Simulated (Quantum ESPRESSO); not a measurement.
# Which phonons couple to the electrons of Mo

Mo (space group Im3̄m, No. 229), with a = 3.113 Å. Computed with LDA in Quantum ESPRESSO: phonons by linear response on 6 × 6 × 6 wavevectors and couplings interpolated to a 32 × 32 × 32 mesh.

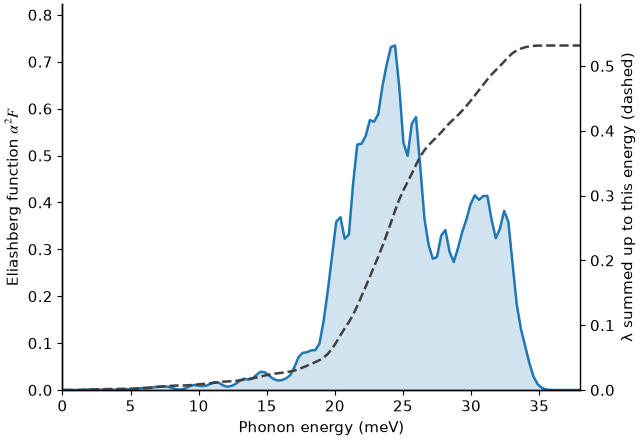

α²F counts the phonons at each energy, weighted by how strongly they scatter electrons at the Fermi level; λ is twice the integral of α²F(ω)/ω. The dashed line ends at λ = 0.53. Half of it comes from phonons under 24.2 meV. The logarithmic mean of the phonon energies, weighted by the coupling, is 23.9 meV. With μ* = 0.1 for the Coulomb repulsion the Allen–Dynes formula turns these numbers into a superconducting transition near 4 K, an estimate that depends strongly on λ and μ*. The measured transition lies at 0.92 K. The density of states at the Fermi level is 0.34 per eV, spin and cell.

Measured cost of this study's runs, whether or not they are used above (LDA, Mo, 1 atom, k-mesh 12×12×12, cutoff 1088.5 eV), all on 16 MPI ranks of Arm Neoverse V1, shared host:

| program | run | q-mesh | fine q-mesh | dense mesh | wall time |
| --- | --- | --- | --- | --- | --- |
| Quantum ESPRESSO's pw.x | SCF | – | – | – | 1.9 s |
| Quantum ESPRESSO's ph.x | phonons by linear response | 6×6×6 | – | – | 15 min |
| Quantum ESPRESSO's epw.x | Eliashberg function and coupling | 6×6×6 | 16×16×16 | 32×32×32 | 35 min |

Each time is that of one step. Some steps read the files of earlier runs, which need not all be listed here.

[This study's Quantum ESPRESSO runs used version 7.5.]
